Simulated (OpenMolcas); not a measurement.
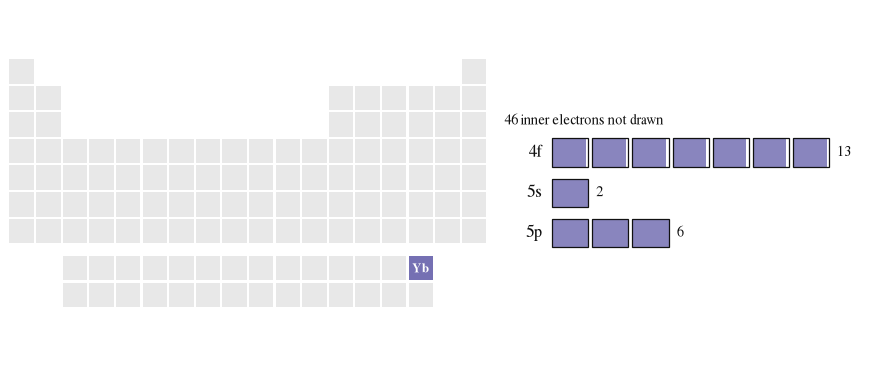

Fig. 1: Left, the place of ytterbium in the periodic table; right, the outer shells of the leading configuration of the lowest level: a box for each of the 2l + 1 orbitals, shaded by the share of the shell that is filled, with the electron count at the right.

## Multiconfigurational calculation for Yb³⁺

- system: Yb³⁺, among 8 point charges of −2 e at 2.36 Å, cube (Oh), whose field is part of the energies.
- method: state-averaged SS-CASPT2, IPEA shift 0.25, imaginary shift 0.1 hartree, closed shells 5s 5p correlated, active space 13 electrons in the shell 4f, basis ANO-RCC-VDZP, DKH2 scalar Hamiltonian, spin-orbit coupling by RASSI with atomic mean-field integrals (OpenMolcas)

### Key numbers

- outcome: converged
- energy of the lowest spin-free term: −14056.58783 hartree
- energy of the lowest spin-orbit level: −14056.60745 hartree
- CASPT2 correlation energy: −0.7838 hartree
- largest spread among components of a term: 25.8 cm⁻¹
- lowest reference weight: 0.902
- hardware: 1 CPU thread, shared host
- wall time: 1.3 s

### Notes

To bear in mind: point charges have no covalency.

### The input
```
&GATEWAY
Coord
1

Yb 0.0 0.0 0.0
Basis=ANO-RCC-VDZP
Group=XYZ
NoMove
AngMom=0.0 0.0 0.0
AMFI
XField
4 Angstrom 0
1.362547 1.362547 1.362547 -2.000000
1.362547 1.362547 -1.362547 -2.000000
1.362547 -1.362547 1.362547 -2.000000
1.362547 -1.362547 -1.362547 -2.000000
&SEWARD
&RASSCF
FileOrb=start.orb
Symmetry=2
Spin=2
nActEl=13 0 0
Inactive=15 12
Ras2=0 7
CIRoot=7 7 1
SDav=7
CIMx=300
Iter=120 100
PrWF=0.3
OrbListing=Nothing
MaxOrb=0
>>> COPY $Project.JobIph JOB001
&RASSI
NrOfJobIphs=1 7
1 2 3 4 5 6 7
IphNames
JOB001
EJob
SpinOrbit
DIPRint=1.0
SOCoupling=1000.0
Subsets=2
Property=9
'ANGMOM' 1 'ANGMOM' 2 'ANGMOM' 3 'MLTPL  1' 1 'MLTPL  1' 2 'MLTPL  1' 3
'AMFI' 1 'AMFI' 2 'AMFI' 3
SOProperty=3
'ANGMOM' 1 'ANGMOM' 2 'ANGMOM' 3
>>> COPY JOB001 $Project.JobIph
&CASPT2
Multistate=7 1 2 3 4 5 6 7
NoMult
Frozen=14 9
IPEA=0.25
Imaginary=0.1
MaxIter=60
WThr=0.0 0.3 0.05
PrWF=0.5
NoMix
```

The file start.orb holds starting orbitals from an earlier step. A driver script formed the levels outside the program, from RASSI's spin-orbit matrix and the CASPT2 energies (for multi-state variants, the effective Hamiltonian), averaged over the components of each term or state. The log and the time are those of the CASPT2 step.

Command:
```bash
OMP_NUM_THREADS=1 MOLCAS_MEM=2252 MOLCAS_PROJECT=a pymolcas a.inp > a.log  # once for each step of the input, in one work folder
```

### The program's output (extracts)
```
--- CASPT2 ---
Orbital specifications:
      -----------------------

      Symmetry species                           1   2
                                                ag  au
      Frozen orbitals                           14   9
      Inactive orbitals                          1   3
      Active orbitals                            0   7
      Secondary orbitals                        21  13
      Deleted orbitals                           0   0
      Number of basis functions                 36  32
Type of calculation                        SS-CASPT2
      Fock operator                              state-specific
      IPEA shift                                 0.25
      Real shift                                 0.00
      Imaginary shift                            0.10
      The input orbitals will be transformed to quasi-canonical
Reference energy:      -14055.8040633792
      E2 (Non-variational):      -0.7835874934
      Shift correction:          -0.0001815126
      E2 (Variational):          -0.7837690060
      Total energy:          -14056.5878323852
      Residual norm:              0.0000009784
      Reference weight:           0.90255
      Contributions to the CASPT2 correlation energy
      Active & Virtual Only:         -0.4711149519
      One Inactive Excited:          -0.1915371308
      Two Inactive Excited:          -0.1209354106
Reference energy:      -14055.8018257904
      E2 (Non-variational):      -0.7834149953
      Shift correction:          -0.0001821961
      E2 (Variational):          -0.7835971915
      Total energy:          -14056.5854229819
      Residual norm:              0.0000000536
      Reference weight:           0.90250
      Contributions to the CASPT2 correlation energy
      Active & Virtual Only:         -0.4708673816
      One Inactive Excited:          -0.1915831333
      Two Inactive Excited:          -0.1209644805
::    CASPT2 Root  1     Total energy: -14056.58783239
::    CASPT2 Root  2     Total energy: -14056.58542298
::    CASPT2 Root  3     Total energy: -14056.58553213
::    CASPT2 Root  4     Total energy: -14056.58554075
::    CASPT2 Root  5     Total energy: -14056.58460619
::    CASPT2 Root  6     Total energy: -14056.58461814
::    CASPT2 Root  7     Total energy: -14056.58456324
```

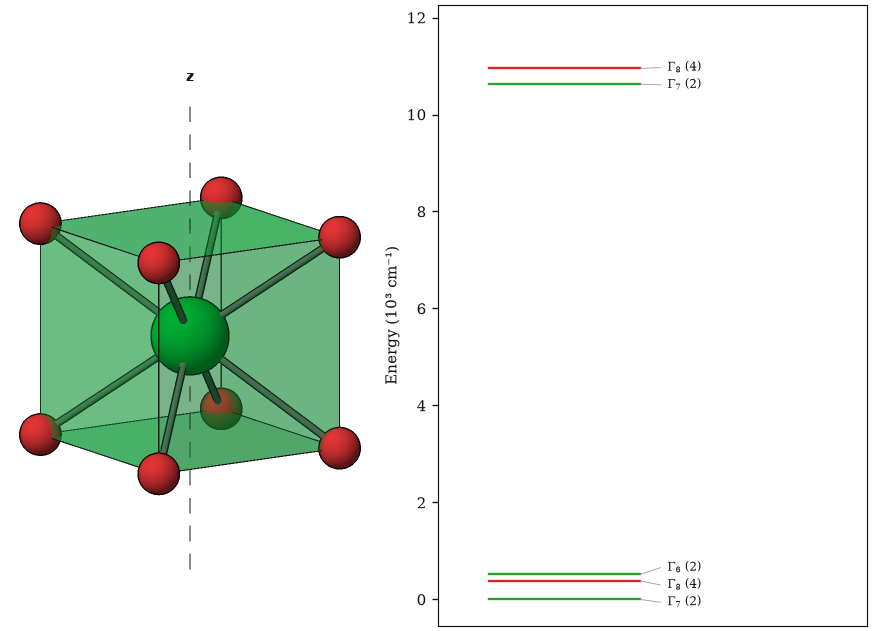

Fig. 2: Yb³⁺ (4f¹³) among 8 point charges of −2 e at 2.36 Å, arranged as: cube (Oh), with its levels. Labels give the representation in O, Td, D4 or D3 as the site allows (double group for half-integer spin) where it could be assigned and, in brackets, the degeneracy; spin-free states, where drawn, share the zero of the spin-orbit levels. The ground level is Γ₇, a Kramers doublet, 100 % from states of spin multiplicity 2, effective J = 3.50, with |mJ| = 5/2 the largest share (75 %). Its principal g values are 3.46, 3.46 and 3.46, isotropic. The next level lies at 382 cm⁻¹ (Γ₈). The lowest J multiplet spreads over 515 cm⁻¹.
